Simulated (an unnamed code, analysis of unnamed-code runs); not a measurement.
# CaO (Fm-3m): V_O (F centre), q = +1, part 2 of 2

Aim: the structure, spin and electronic states of V_O (F centre) in CaO (Fm-3m) with charge +1. The model is a cell of 64 host atoms with 1 O taken out.

unnamed code; plane-wave PAW DFT, PBEsol; relaxation and single points of a defect supercell at fixed charge in a uniform background.

So far: Starting point; Relaxing the atoms, PBEsol.

**3. Levels and charges at this geometry**

Level of this step: plane-wave PAW DFT, PBEsol; single point of a charged defect supercell on the structure relaxed with PBEsol (unnamed code).

This run also reports how far each state near the gap is spread, and the spin density at the nuclei.

The input, qp1_M1.point/input.yaml:

```yaml
crystal:
  checkpoint: "../qp1_M1.relax_smeared.run"
  host: checkpoint
total_charge: 1
basis:
  ecutwfc: 420
  xc_grid: 2
hamiltonian:
  xc: pbesol
kpoints:
  mp_grid: { grid: [1, 1, 1] }
magnetization:
  spin_polarized: true
  initial_magnetization: 1
  spin_locking: { lock_magnetization: hard }
scf:
  occupations: { method: fermi_dirac, width: 0.01 }
  max_iter: 100
output:
  forces: true
  eigenvalues: true
  charged_corrections:
    epsilon: 3.86
    static_epsilon: 15.75
    defect_position: [0.25, 0.5, 0.5]
  eigenstates: { localisation: true }
  populations: true
  efg: {}
  band_densities: [{ bands: [v1, v1] }, { bands: [c1, c1] }]
  write_density: true
  write_potential: true
  volumetric_format: npy
checkpoint:
  read: "../qp1_M1.relax_smeared.run"
  write: "../qp1_M1.point.run"
  compress: false
  write_wavefunctions: false
  write_every: 100000
```

Run with:

```console
> dft run input.yaml --threads 4 --pin off --max-ram 7536MiB --backend cpu --events-out ev --progress --plain --runs-dir out
```

Numbers of over 12 decimals in the logs are rounded to 6 here.

What it wrote:

```text
[...]
Warning: at least one further symmetry operation maps every atom of the structure, as the run holds it, onto an atom to within 2.02e-5 (fractional), and is not used: no operation is sought that the atoms, as the run holds them, miss by more than 2.00e-5, [...]
crystal.checkpoint: the structure is that of <dir>, a `relax` run, at its step 5: its result, under pbesol at a charge of 1 e; 63 atoms read, 0 with a starting moment; crystal.structure_sha256 for this input is
[...]
Crystal: 63 atoms, lattice volume = 866.941 Å³
Basis set: ecut = 420 eV, 16879 PW (Γ), exchange–correlation on 128×128×128 points (8 copies of the dense FFT grid, shifted against one another)
Bands: 316, of which v1, the nominal top of the filled ones, is band 253 counted from 1 (252 counted from 0)
Symmetry: 1 space group operations
[...]
k-points: 1
[...]
Starting moments: Σ|m| = 1 μB on 63 of 63 sites; this step starts from the density that it was given
[...]
SCF iter   1: F=—  HF=-74902.394424 eV  |F-HF|=—  |Δ(HF+E_count)|=         —  Δρ=7.44e-7 (↑7.30e-7 ↓7.44e-7)  dr2=1.39e-8  dr2_m=3.69e-11  M=1.000 μB ∫|m|=1.035 μB  β_m=0.30  ethr=8.78e-12  ⟨swp⟩=3.0  Hψ=1556  notcnv=0
[...]
SCF iter   2: F=-74902.394424 eV  HF=-74902.394424 eV  |F-HF|=4.22e-9  |Δ(HF+E_count)|=   2.58e-9  Δρ=5.13e-7 (↑5.02e-7 ↓5.13e-7)  dr2=6.74e-9  dr2_m=2.06e-11  M=1.000 μB ∫|m|=1.035 μB  ethr=2.76e-12  ⟨swp⟩=6.0  Hψ=2642  notcnv=0
SCF 1 converged in 2 iterations: F = -74902.394424 eV  dr2 = 6.74e-9
[...]
SCF converged after 2 iterations
Magnetization: 1.0000 μB (253.0000 up, 252.0000 down)
Absolute magnetization: 1.0383 μB (∫|ρ↑−ρ↓|, with the PAW one-centre terms)
[...]
Per-site moments (μB) at R_I (Å): [(2.71529761083125e-5, 0.978592), (2.8501797660442116e-5, 0.982432), (0.000459158, 0.972264), [... 60 left out ...]
Free energy (F): -74902.394424 eV
[...]
Internal energy: -74902.394424 eV  (E = F + TS)
E sigma→0 (E₀):  -74902.394424 eV
Fermi energy:    10.148067 (↑ 10.359256, ↓ 9.325886) eV
[...]
--- Forces (eV/Å), atoms counted from 1 ---
  atom   1  Ca     0.00012051     0.00069853    -0.00001548
  atom   2  Ca    -0.00039168     0.00040507    -0.00000214
  [... 9 atoms left out ...]
  atom  12  Ca    -0.00033892    -0.00145273     0.00015358
  [... 6 atoms left out ...]
  atom  19  Ca    -0.00043316     0.00034883    -0.00160517
  [... 4 atoms left out ...]
  atom  24  O      0.00012504    -0.00023498    -0.00003816
  atom  25  Ca    -0.00167545     0.00014219    -0.00011722
  [... 1 atom left out ...]
  atom  27  Ca     0.00046996     0.00055061     0.00169501
  atom  28  Ca    -0.00023144     0.00173570    -0.00000748
  atom  29  O      0.00026356    -0.00041031    -0.00016016
  atom  30  O      0.00037335     0.00001284    -0.00024126
  atom  31  O      0.00027532    -0.00035064    -0.00001901
  [... 24 atoms left out ...]
  atom  56  Ca     0.00168700     0.00020189     0.00064100
  [... 7 atoms left out ...]
  max |Σ_I F_I| component: 1.29e-4 eV/Å
--- PAW observables at the nuclei: V_zz in 10²¹ V/m², potentials from the cell's mean, atoms counted from 1 ---
  [... 22 lines on atoms farther from the defect left out ...]
  atom  12  Ca V_zz =    +3.570803   η = 0.0006   by run symmetry: allowed
            electrostatic potential = -2217.201246 V   contact ρ = 41139.026417 e/Å³   contact ρ_s (e/Å³): all electrons +0.835142, valence +0.857614
  [... 12 lines on atoms farther from the defect left out ...]
  atom  19  Ca V_zz =    +3.570971   η = 0.0001   by run symmetry: allowed
[...]
atom  24  O  V_zz =    +0.552722   η = 0.6629   by run symmetry: allowed
[...]
atom  25  Ca V_zz =    +3.571406   η = 0.0003   by run symmetry: allowed
[...]
atom  27  Ca V_zz =    +3.571752   η = 0.0001   by run symmetry: allowed
[...]
atom  28  Ca V_zz =    +3.572444   η = 0.0004   by run symmetry: allowed
[...]
atom  29  O  V_zz =    +0.552645   η = 0.6630   by run symmetry: allowed
[...]
atom  30  O  V_zz =    +0.552640   η = 0.6626   by run symmetry: allowed
[...]
atom  31  O  V_zz =    +0.552359   η = 0.6623   by run symmetry: allowed
[...]
atom  56  Ca V_zz =    +3.571289   η = 0.0004   by run symmetry: allowed
[...]
--- Charged-cell corrections in eV (Makov–Payne, q = +1.000 e, ε = 3.860 of the electrons, 15.750 with the ions) ---
[...]
E_corr1          = +0.555021  (monopole, q²α_M/2εL)
  F Makov-Payne    = n/a  (the rows are of the electrons' constant alone; dft place-levels tells what screens the charge)
[...]
--- Band table (eV) ---
[...]
--- Löwdin populations: 63 sites ---
  site symbol       q [e]    m [muB]
     0     Ca      8.3510     0.0014
     1     Ca      8.3513     0.0008
  [... 9 atoms left out ...]
    11     Ca      8.4122     0.0908
  [... 6 atoms left out ...]
    18     Ca      8.4122     0.0908
  [... 4 atoms left out ...]
    23      O      7.3250     0.0061
    24     Ca      8.4122     0.0908
  [... 1 atom left out ...]
    26     Ca      8.4122     0.0908
    27     Ca      8.4122     0.0908
    28      O      7.3250     0.0061
    29      O      7.3250     0.0061
    30      O      7.3250     0.0061
  [... 24 atoms left out ...]
    55     Ca      8.4122     0.0908
  [... 7 atoms left out ...]
  spilling = 0.020597 (of n_electrons = 505.000000)
--- Band densities, each state counted as filled ---
  window                                       electrons  max residual (eV)  cut levels
  bands: [v1, v1]                    1.000000 + 1.000000             7.5e-5           0
  bands: [c1, c1]                    1.000000 + 1.000000             7.0e-6           2
```

Wall time 20 s (4 threads of AMD EPYC 7R43, shared host); peak memory 1.6 GiB.

From eigenstates.tsv, first k-point; energies on the run's zero. The participation number counts the atoms that a state is spread over, of 63; bands count from 0.

```csv
spin,band,energy (eV),occupation,participation,largest share on,share
down,246,7.545,1.00,23.1,O22,0.06
down,247,7.545,1.00,24.0,O6,0.06
down,248,7.545,1.00,22.6,O6,0.06
down,249,7.783,1.00,29.6,O6,0.04
down,250,7.783,1.00,29.2,O5,0.05
down,251,7.783,1.00,28.9,O39,0.05
down,252,10.858,0.00,9.7,Ca12,0.13
down,253,11.311,0.00,54.2,Ca43,0.02
down,254,11.311,0.00,54.2,Ca17,0.02
down,255,11.311,0.00,54.2,Ca4,0.02
down,256,12.383,0.00,37.3,Ca3,0.05
up,247,7.543,1.00,24.0,O6,0.06
up,248,7.544,1.00,22.6,O6,0.06
up,249,7.781,1.00,29.5,O6,0.05
up,250,7.781,1.00,29.0,O5,0.05
up,251,7.781,1.00,28.8,O39,0.05
up,252,9.438,1.00,8.8,Ca12,0.14
up,253,11.292,0.00,54.3,Ca9,0.02
up,254,11.292,0.00,54.2,Ca50,0.02
up,255,11.292,0.00,54.2,Ca3,0.02
up,256,12.354,0.00,37.8,Ca50,0.04
up,257,12.354,0.00,30.3,Ca43,0.05
```

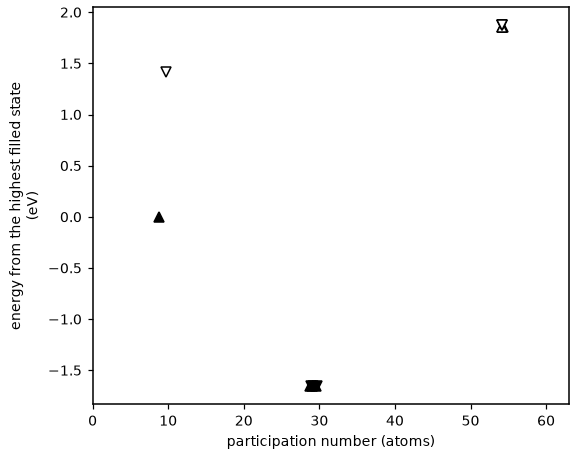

States next to the filling edge at the first k-point: energy against spread. Filled marks are occupied, open marks empty; triangles up and down are the spins.

Under PBEsol at the zone centre alone, the highest filled state is spin up, spread over 9 of 63 atoms, and the lowest empty one, 1.42 eV above it, is spin down, spread over 10 of 63 atoms.

Valence electrons by atom (Löwdin), nearest atoms first, with the excess over far atoms of the same element, which can also hold differences between inequivalent host sites (the log counts sites from 0):

```csv
atom,distance from the centre (Å),electrons,excess
Ca28,2.50,8.412,0.062
Ca25,2.50,8.412,0.062
Ca27,2.50,8.412,0.062
Ca19,2.51,8.412,0.062
Ca56,2.51,8.412,0.062
Ca12,2.51,8.412,0.062
O30,3.34,7.325,0.002
O31,3.34,7.325,0.002
```

The atoms' spheres hold 0.14 of the 1 μB, none over 0.03 μB.

Contact couplings A = (2/3) μ0 ge μB gN μN ρs / (2S h), for each element's most abundant magnetic isotope:

```csv
atom,isotope,distance from the centre (Å),contact spin density (e/Å³),A (MHz)
Ca28,43Ca,2.50,0.835,-37.3
Ca25,43Ca,2.50,0.835,-37.3
Ca27,43Ca,2.50,0.835,-37.3
Ca19,43Ca,2.51,0.835,-37.3
Ca56,43Ca,2.51,0.835,-37.3
Ca12,43Ca,2.51,0.835,-37.3
O15,17O,4.76,0.121,-10.8
O23,17O,4.77,0.121,-10.8
O62,17O,4.76,0.121,-10.8
O8,17O,3.35,0.0656,-5.9
```

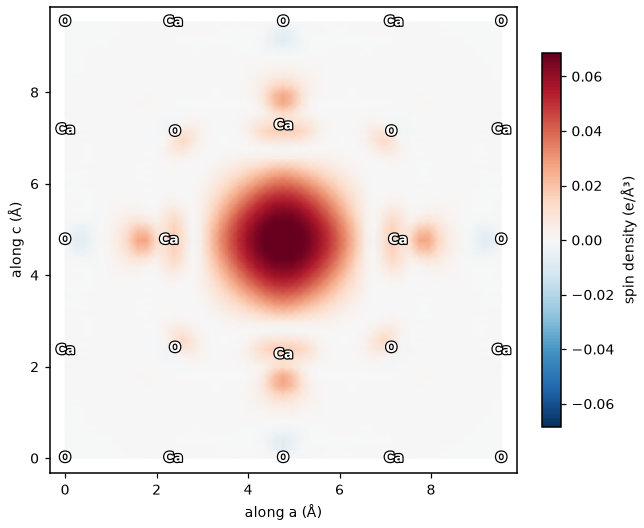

Spin density in the ac plane at fractional y = 0.500, through the centre, with atoms of Ca and O within 0.45 Å of it.

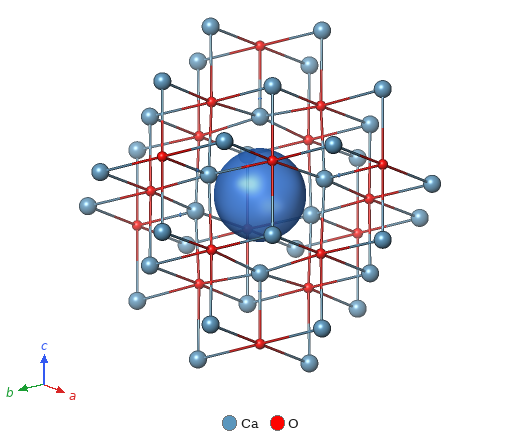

Surface of spin density = 0.027 e/Å³, which holds about 50 % of the integral of its size. Atoms within 5.5 Å of the centre are drawn.

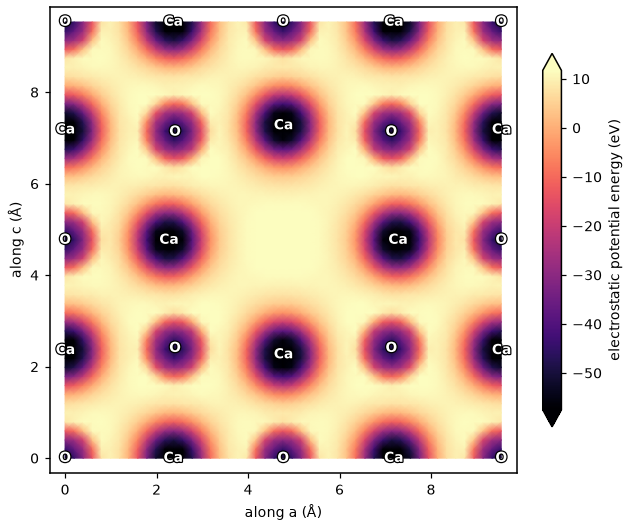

Electrostatic potential energy in the ac plane at fractional y = 0.500, through the centre, with atoms of Ca and O within 0.45 Å of it. With pseudopotentials it is smooth inside the atoms' cores, unlike the true potential.

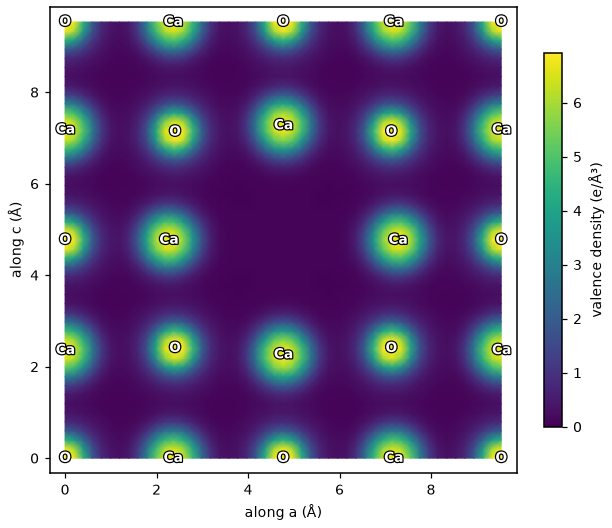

Valence density in the ac plane at fractional y = 0.500, through the centre, with atoms of Ca and O within 0.45 Å of it. It is the smooth field of the valence electrons, not physical close to the nuclei.

From the caveats of place-levels on the PBEsol run of this state at the zone centre alone, each cut to its opening words:

- charge +1 (1 μB): its only k-point is the zone centre, where a defect's energies can be off by tenths of an eV or more
- charge +1 (1 μB): flagged: stability check not made

**4. Summary of results**

```json
{"charge": "+1", "total moment": "1.00 μB, locked in the input", "energy gained in the first finished relaxation of this state as set up": "1.23 eV, from the randomly displaced start", "largest displacement from the ideal sites": "0.12 Å", "atoms nearest to the centre": "Ca 2.50, Ca 2.50, Ca 2.50, Ca 2.51, Ca 2.51, Ca 2.51 Å", "highest filled state at the first k-point": "spin up, spread over 9 of 63 atoms", "lowest empty state at the first k-point": "1.42 eV above it, spin down, spread over 10 of 63 atoms", "largest contact hyperfine coupling": "-37 MHz (43Ca, Ca28)"}
```

At charge +1 the cell relaxes by 1.23 eV from its start (a figure that depends in part on that start) in its first finished relaxation; after the last one (PBEsol) atoms stand up to 0.12 Å from the ideal sites; at the first k-point the highest filled state is spread over 9 of 63 atoms and the lowest empty one lies 1.42 eV above it. place-levels (PBEsol) holds charge +1 at 1 μB. The energy fell by 1.229 eV from the randomly displaced start; against the sites as typed, Ca56 ends farthest off, by 0.12 Å, once the mean shift is taken out. Against a neutral run at the same places, place-levels reads the difference in charge as narrow (0.85 Å where it is widest against the cell, wide from 1.65 Å); the carrier so read can be that of either run. What this leaves open: sampling at the zone centre alone can move energies of charged and open-shell states by tenths of an eV or more in cells of this size; PBEsol makes the gap too small and tends to spread out bound carriers.

[Logs are printed without paths, hosts, clocks, repeated set-up lines and the standing remarks that a program may print on its own settings, such as how far it seeks lower states.]

[Hosts, paths, dates, database ids (printed as entryN), source tags and the programs' standing remarks are cut or masked in the printed files.]

[A defect's name tells the site on which it was built; relaxed atoms can leave that site.]

[For some hosts the program warned that the k-mesh of the response run may be too coarse for force constants and the static dielectric constant; such warnings are not shown here.]
